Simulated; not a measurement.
C2H9ClSi: geometry relaxation

C2H9ClSi, computed with RKS PBE0-D4/def2-SVP.

The input holds or restrains some coordinates. Forces given for the steps count only the free coordinates. Figures and captions count atoms from 1; the log counts them from 0 in places.

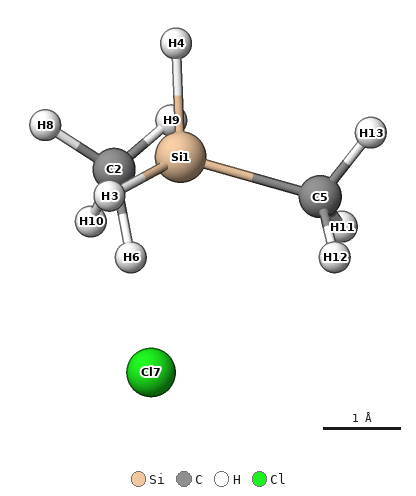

Fig. 1: The structure as given in the input (ball-and-stick view, seen at an oblique angle; atoms are numbered from 1 in the order of the input).

## The input
```yaml
crystal:
  periodic: [false, false, false]
  atoms:
    - {symbol: Si, position_ang: [0.065200, -0.909300, 0.086300]}
    - {symbol: C, position_ang: [0.395500, 0.825600, 1.324400]}
    - {symbol: H, position_ang: [-0.975700, -1.737500, 0.657300]}
    - {symbol: H, position_ang: [1.370800, -1.520400, 0.411100]}
    - {symbol: C, position_ang: [0.085300, -0.413700, -1.736100]}
    - {symbol: H, position_ang: [-0.778500, 0.796200, 0.778900]}
    - {symbol: Cl, position_ang: [-2.329000, 0.723700, 0.077800]}
    - {symbol: H, position_ang: [0.608100, 0.282300, 2.239500]}
    - {symbol: H, position_ang: [1.325900, 1.101000, 0.835400]}
    - {symbol: H, position_ang: [-0.004500, 1.790100, 1.669900]}
    - {symbol: H, position_ang: [0.150700, 0.662700, -1.858500]}
    - {symbol: H, position_ang: [-0.831100, -0.730200, -2.222100]}
    - {symbol: H, position_ang: [0.917500, -0.870400, -2.264000]}
basis:
  gaussian: {orbitals: def2-SVP}
hamiltonian: {xc: pbe0, dispersion: d4}
relax: {f_tol: 0.04, max_steps: 150, escape_saddle: false, constraints: [{distance: [0, 6]}, {distance: [1, 5]}, {distance: [0, 1]}, {distance: [5, 6]}]}
```

Run on 8 threads of Arm Neoverse V2, 23 GiB of memory available, shared host.

Run as:
```bash
dft run in.yaml --threads 8 --pin off --events-out ev --progress --plain --max-ram 19148MiB
```

## The program's output
```
Functional definition: PBE0
  name "PBE0"
  cite "Adamo & Barone, J. Chem. Phys. 110, 6158 (1999) doi:10.1063/1.478522"
  cite "Perdew, Burke & Ernzerhof, Phys. Rev. Lett. 77, 3865 (1996) doi:10.1103/PhysRevLett.77.3865"
  parent pbe
  parameter a = 0.25
  parameter kappa = 0.804
  parameter beta = 0.06672455060314922
  exchange = (1 - a)*pbe_x(kappa = kappa, mu = beta*pi^2/3) + a*exact_x
  correlation = pbe_c(beta = beta)
1167 factors; integrals over basis functions are off by at most 3.5e-4 eV
mean field evaluation 1: about -22595.2765 eV, gradient 5.2e1 eV
mean field evaluation 2: about -22594.1305 eV, gradient 5.3e1 eV
mean field evaluation 4: about -22601.6782 eV, gradient 1.5e0 eV
mean field evaluation 8: about -22601.6921 eV, gradient 2.4e-2 eV
mean field -22601.69207966 eV, -830.5968639504 hartree, gradient 1.2e-5 eV, S^2 0.000000; 0 other end points of the search recorded, 0 dependent functions left out
the calculation of the forces begins
reference -22601.69210709 eV, -830.5968649583 hartree; 26, 26 occupied and 83, 83 virtual orbitals, 1167 factors
relax step   1: F+E_penalty+E_count = -22601.92470373 eV  Δ(F+E_penalty+E_count) = +0.000e0 eV  max|allowed force component| = 9.746e-1 eV/Å  Δτ_max = 0.0000 Å  (26 SCF iters, accepted)
  distance Si 0 - Cl 6 held at 2.898095 Å   reaction = +3.1057e-1 eV/Å
  distance C 1 - H 5 held at 1.294879 Å   reaction = -7.2088e-1 eV/Å
  distance Si 0 - C 1 held at 2.156819 Å   reaction = +1.0223e0 eV/Å
  distance H 5 - Cl 6 held at 1.703188 Å   reaction = +3.8041e-1 eV/Å
these checks for a lower state are left out or cut short: starts, cluster_reference, orbital_swaps, neighbouring_geometries, increment
1167 factors; integrals over basis functions are off by at most 3.6e-4 eV
mean field evaluation 16: about -22601.7198 eV, gradient 4.2e0 eV
mean field -22601.78032347 eV, -830.6001068504 hartree, gradient 8.2e-6 eV, S^2 0.000000; 0 other end points of the search recorded, 0 dependent functions left out
the calculation of the forces begins
reference -22601.78035087 eV, -830.6001078576 hartree; 26, 26 occupied and 83, 83 virtual orbitals, 1167 factors
relax step   2: F+E_penalty+E_count = -22602.01352607 eV  Δ(F+E_penalty+E_count) = -8.882e-2 eV  max|allowed force component| = 3.344e-1 eV/Å  Δτ_max = 0.0901 Å  (28 SCF iters, accepted)
  distance Si 0 - Cl 6 held at 2.898095 Å   reaction = +1.8755e-1 eV/Å
  distance C 1 - H 5 held at 1.294879 Å   reaction = -8.4064e-1 eV/Å
  distance Si 0 - C 1 held at 2.156819 Å   reaction = +8.9189e-1 eV/Å
  distance H 5 - Cl 6 held at 1.703188 Å   reaction = +3.7658e-1 eV/Å
these checks for a lower state are left out or cut short: starts, cluster_reference, orbital_swaps, neighbouring_geometries, increment
1167 factors; integrals over basis functions are off by at most 3.7e-4 eV
mean field -22601.79010856 eV, -830.6004664460 hartree, gradient 1.3e-5 eV, S^2 0.000000; 0 other end points of the search recorded, 0 dependent functions left out
the calculation of the forces begins
reference -22601.79013597 eV, -830.6004674532 hartree; 26, 26 occupied and 83, 83 virtual orbitals, 1167 factors
relax step   3: F+E_penalty+E_count = -22602.02342244 eV  Δ(F+E_penalty+E_count) = -9.896e-3 eV  max|allowed force component| = 8.544e-2 eV/Å  Δτ_max = 0.0386 Å  (28 SCF iters, accepted)
  distance Si 0 - Cl 6 held at 2.898095 Å   reaction = +5.6298e-2 eV/Å
  distance C 1 - H 5 held at 1.294879 Å   reaction = -8.0138e-1 eV/Å
  distance Si 0 - C 1 held at 2.156819 Å   reaction = +9.0251e-1 eV/Å
  distance H 5 - Cl 6 held at 1.703188 Å   reaction = +4.6205e-1 eV/Å
these checks for a lower state are left out or cut short: starts, cluster_reference, orbital_swaps, neighbouring_geometries, increment
1167 factors; integrals over basis functions are off by at most 3.6e-4 eV
mean field evaluation 32: about -22601.7914 eV, gradient 1.1e-3 eV
mean field -22601.79142752 eV, -830.6005149168 hartree, gradient 1.5e-5 eV, S^2 0.000000; 0 other end points of the search recorded, 0 dependent functions left out
the calculation of the forces begins
reference -22601.79145492 eV, -830.6005159237 hartree; 26, 26 occupied and 83, 83 virtual orbitals, 1167 factors
relax step   4: F+E_penalty+E_count = -22602.02475651 eV  Δ(F+E_penalty+E_count) = -1.334e-3 eV  max|allowed force component| = 2.322e-2 eV/Å  Δτ_max = 0.0157 Å  (22 SCF iters, accepted)
```

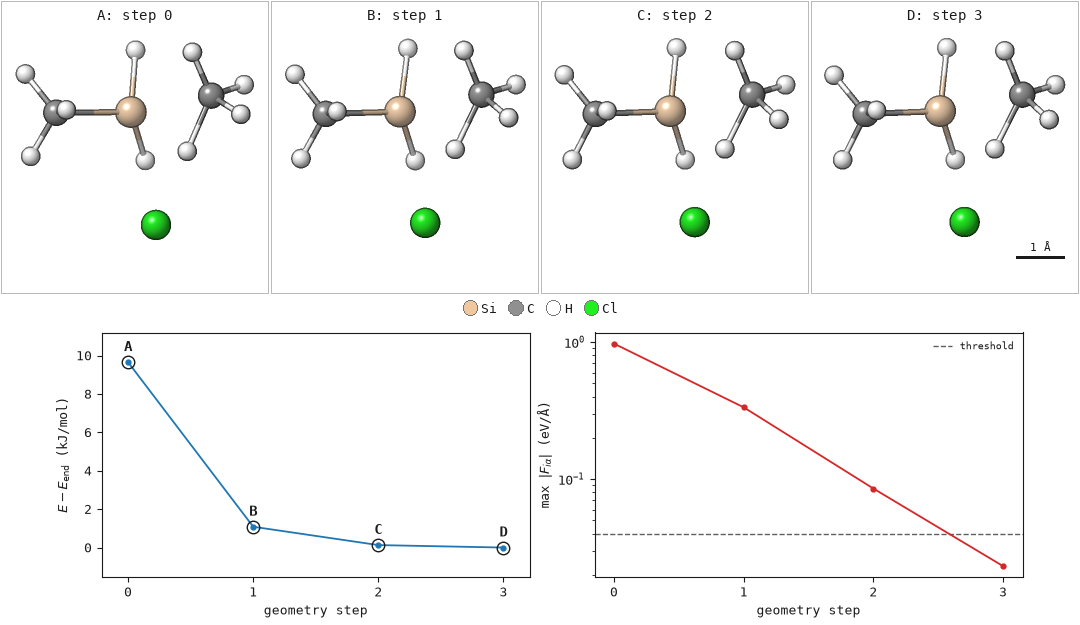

Fig. 2: Frames of the restrained relaxation (ball-and-stick view, seen at a tilt) above the curves, on which the letters mark them (the first geometry is step 0 here and step 1 in the log).

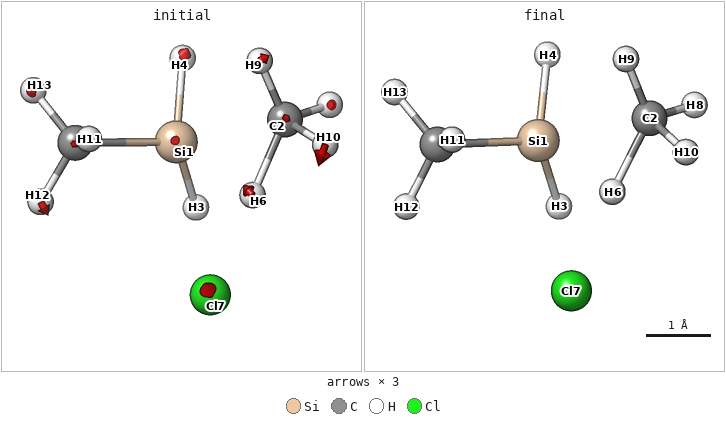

Fig. 3: Before (left) and after (right) the restrained relaxation, at one scale (ball-and-stick view, seen at a tilt). The red arrows give the displacements, magnified 3 times. Over 3 geometry steps the energy falls by 9.65 kJ/mol. Largest force component: 0.97 eV/Å at the start, 0.023 eV/Å at the end. The largest moves after the best rigid fit, 0.13 Å, are those of Cl7 and H10. Largest moves by element: H 0.13 Å, Cl 0.13 Å, Si 0.04 Å, C 0.04 Å. Among the contacts that change: Si1–H3 1.448 → 1.480 Å, Si1–C5 1.889 → 1.861 Å, Si1–H4 1.478 → 1.502 Å, C2–H8 1.085 → 1.100 Å. Among the angles that change: H6–C2–H10 79.8° → 75.2°, H9–C2–H10 103.3° → 106.4°, H12–C5–H13 107.9° → 110.7°. (Atoms are counted from 1 in the order of the input.)

```
  distance Si 0 - Cl 6 held at 2.898095 Å   reaction = +5.0777e-2 eV/Å
  distance C 1 - H 5 held at 1.294879 Å   reaction = -7.7401e-1 eV/Å
  distance Si 0 - C 1 held at 2.156819 Å   reaction = +9.5585e-1 eV/Å
  distance H 5 - Cl 6 held at 1.703188 Å   reaction = +4.6658e-1 eV/Å
1167 factors; integrals over basis functions are off by at most 3.6e-4 eV
mean field -22601.79142752 eV, -830.6005149168 hartree, gradient 1.5e-5 eV, S^2 0.000000; 1 other end points of the search recorded, 0 dependent functions left out
the calculation of the forces begins
reference -22601.79145492 eV, -830.6005159237 hartree; 26, 26 occupied and 83, 83 virtual orbitals, 1167 factors
Total energy: -22602.02478390 eV, -830.6090906058 hartree
Atom 0 at     0.085723    -0.881016     0.060597 Å, force     0.101702     0.774170     0.588735 eV/Å
Atom 1 at     0.414881     0.813413     1.353823 Å, force     0.528610    -0.717551    -0.189190 eV/Å
Atom 2 at    -0.959890    -1.740641     0.658360 Å, force     0.013532     0.003574    -0.004243 eV/Å
Atom 3 at     1.423458    -1.460140     0.421317 Å, force    -0.005767     0.012684    -0.003169 eV/Å
Atom 4 at     0.059768    -0.432034    -1.744796 Å, force    -0.008115    -0.006312    -0.003825 eV/Å
Atom 5 at    -0.725056     0.744491     0.743493 Å, force    -1.093416    -0.017757    -0.576795 eV/Å
Atom 6 at    -2.264838     0.813704     0.018833 Å, force     0.466529    -0.046474     0.198863 eV/Å
Atom 7 at     0.604938     0.250168     2.278938 Å, force    -0.000542     0.011423    -0.020145 eV/Å
Atom 8 at     1.353824     1.135293     0.879508 Å, force    -0.023220    -0.002876     0.002032 eV/Å
Atom 9 at    -0.118568     1.736154     1.646804 Å, force     0.014210    -0.016207     0.003291 eV/Å
Atom 10 at     0.140608     0.659505    -1.854505 Å, force     0.006740    -0.013021    -0.008333 eV/Å
Atom 11 at    -0.905635    -0.720486    -2.183357 Å, force     0.013388     0.011505     0.005628 eV/Å
Atom 12 at     0.890988    -0.918309    -2.279117 Å, force    -0.013649     0.006843     0.007151 eV/Å
Dipole moment:     0.917093    -0.180460     0.142960 e Å
```

## Trajectory as extended XYZ (Å, eV, eV/Å), 4 frames, from step=1 to step=4
```
13
Properties=species:S:1:pos:R:3:forces:R:3 step=1 energy=-22601.92470
Si    0.0652   -0.9093    0.0863    0.1211   1.6955  -0.3887
C     0.3955    0.8256    1.3244    0.4123  -0.7934  -0.2154
H    -0.9757   -1.7375    0.6573   -0.4450  -0.3424   0.2531
H     1.3708   -1.5204    0.4111    0.3912  -0.0782   0.2098
C     0.0853   -0.4137   -1.7361   -0.0765  -0.3673   0.6509
H    -0.7785    0.7962    0.7789   -0.9913  -0.2128  -0.5831
Cl   -2.3290    0.7237    0.0778    0.5146   0.0910   0.2046
H     0.6081    0.2823    2.2395    0.0891  -0.3169   0.4572
H     1.3259    1.1010    0.8354    0.4287   0.0654  -0.3256
H    -0.0045    1.7901    1.6699   -0.3900   0.0872  -0.1182
H     0.1507    0.6627   -1.8585   -0.0226   0.5100   0.0795
H    -0.8311   -0.7302   -2.2221   -0.5413  -0.0875  -0.1184
H     0.9175   -0.8704   -2.2640    0.5095  -0.2505  -0.1058
13
Properties=species:S:1:pos:R:3:forces:R:3 step=2 energy=-22602.01353
Si    0.0735   -0.9004    0.0634    0.1479   1.1485   0.3605
C     0.4160    0.8043    1.3395    0.5424  -0.4941  -0.0355
H    -0.9781   -1.7389    0.6555   -0.1048  -0.1326   0.0560
H     1.4055   -1.4630    0.4455    0.0693  -0.0882  -0.0377
C     0.0603   -0.4215   -1.7465    0.0384  -0.1919   0.2239
H    -0.7353    0.7461    0.7497   -1.0818  -0.0557  -0.5498
Cl   -2.2838    0.7854    0.0415    0.4851  -0.0165   0.1938
H     0.6092    0.2753    2.2830   -0.0336  -0.1001  -0.0214
H     1.3625    1.1060    0.8682   -0.0064  -0.0253  -0.0799
H    -0.0770    1.7539    1.6305   -0.0386  -0.1141  -0.0985
H     0.1168    0.6687   -1.8460   -0.0136   0.1104   0.0210
H    -0.8793   -0.7373   -2.2139   -0.1054   0.0019   0.0077
H     0.9100   -0.8785   -2.2704    0.1010  -0.0423  -0.0400
13
Properties=species:S:1:pos:R:3:forces:R:3 step=3 energy=-22602.02342
Si    0.0843   -0.8824    0.0624    0.0979   0.7417   0.5454
C     0.4159    0.8154    1.3506    0.5613  -0.6939  -0.1206
H    -0.9639   -1.7434    0.6546    0.0164   0.0186   0.0074
H     1.4190   -1.4730    0.4179   -0.0070   0.0375   0.0141
C     0.0601   -0.4310   -1.7434   -0.0051  -0.0188   0.0064
H    -0.7264    0.7451    0.7449   -1.1038  -0.0127  -0.5850
Cl   -2.2672    0.8110    0.0222    0.4750  -0.0435   0.2034
H     0.6038    0.2559    2.2804   -0.0125   0.0385  -0.0618
H     1.3593    1.1318    0.8779   -0.0677  -0.0168   0.0086
H    -0.1133    1.7445    1.6400    0.0432  -0.0854  -0.0244
H     0.1294    0.6623   -1.8439   -0.0023  -0.0177  -0.0344
H    -0.9006   -0.7302   -2.1873    0.0389   0.0313   0.0182
H     0.8997   -0.9058   -2.2766   -0.0343   0.0214   0.0228
13
Properties=species:S:1:pos:R:3:forces:R:3 step=4 energy=-22602.02476
Si    0.0857   -0.8810    0.0606    0.1017   0.7742   0.5887
C     0.4149    0.8134    1.3538    0.5286  -0.7176  -0.1892
H    -0.9599   -1.7406    0.6584    0.0135   0.0036  -0.0042
H     1.4235   -1.4601    0.4213   -0.0058   0.0127  -0.0032
C     0.0598   -0.4320   -1.7448   -0.0081  -0.0063  -0.0038
H    -0.7251    0.7445    0.7435   -1.0934  -0.0178  -0.5768
Cl   -2.2648    0.8137    0.0188    0.4665  -0.0465   0.1989
H     0.6049    0.2502    2.2789   -0.0005   0.0114  -0.0201
H     1.3538    1.1353    0.8795   -0.0232  -0.0029   0.0020
H    -0.1186    1.7362    1.6468    0.0142  -0.0162   0.0033
H     0.1406    0.6595   -1.8545    0.0067  -0.0130  -0.0083
H    -0.9056   -0.7205   -2.1834    0.0134   0.0115   0.0056
H     0.8910   -0.9183   -2.2791   -0.0136   0.0068   0.0072
```

## Summary

```csv
quantity,value
outcome,converged under the restraints of the input
total energy,−22602.0248 eV
mean-field energy,−22601.7915 eV
dispersion energy,−0.2333 eV
SCF solution under orbital rotations,stable
"largest force (length of the vector) at the end, held atoms and coordinates included",1.236 eV/Å
dipole moment,4.54 D
wall time,4.3 s (CPU time 28 s)
peak memory,0.25 GiB
```
